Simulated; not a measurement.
# Co on the Ge site in Ge₃N₄: how the atoms around it move

Co on the Ge site in Ge₃N₄, a crystal with space group P6₃/m: charge state −2, in a supercell of 56 atoms whose total spin moment was set to 1 μB. The atoms were relaxed with PBEsol.

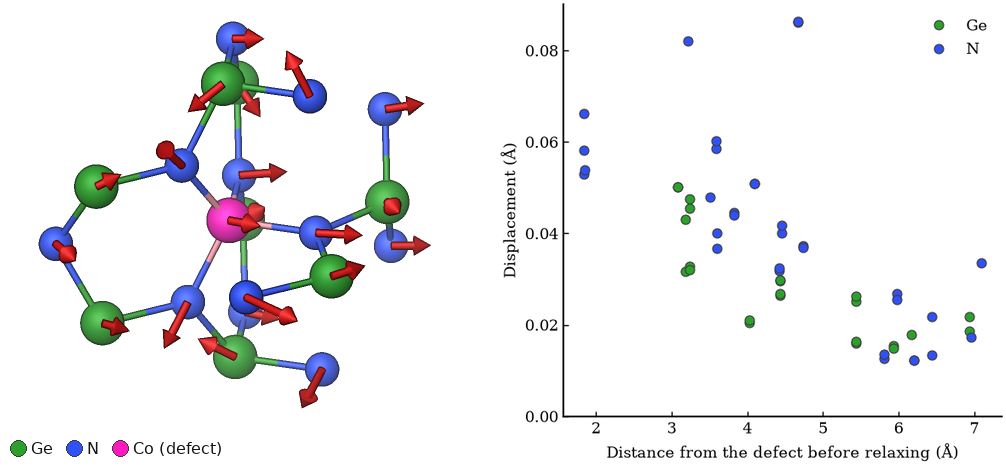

Left: the surroundings of the defect before relaxing, with arrows 18 times as long as the displacements. Right: how far each other atom moves.

The nearest neighbours of the Co atom are four N. Their distance from it grows from 1.84 to 1.89 Å on average. They don't all do so alike: afterwards they lie between 1.85 and 1.91 Å away. The largest displacement of another atom is 0.09 Å; beyond 4.0 Å, half the shortest distance between a defect and its periodic image, no atom moves by more than 0.09 Å.

Measured cost: 4.3 min on 4 threads of Intel Xeon Platinum 8259CL at 2.50GHz (Skylake/Cascade Lake), shared host (relaxation of atoms, PBEsol, spin-polarised, CoGe23N32, 56 atoms, charge -2, k-mesh 1×1×1, cutoff 420 eV).
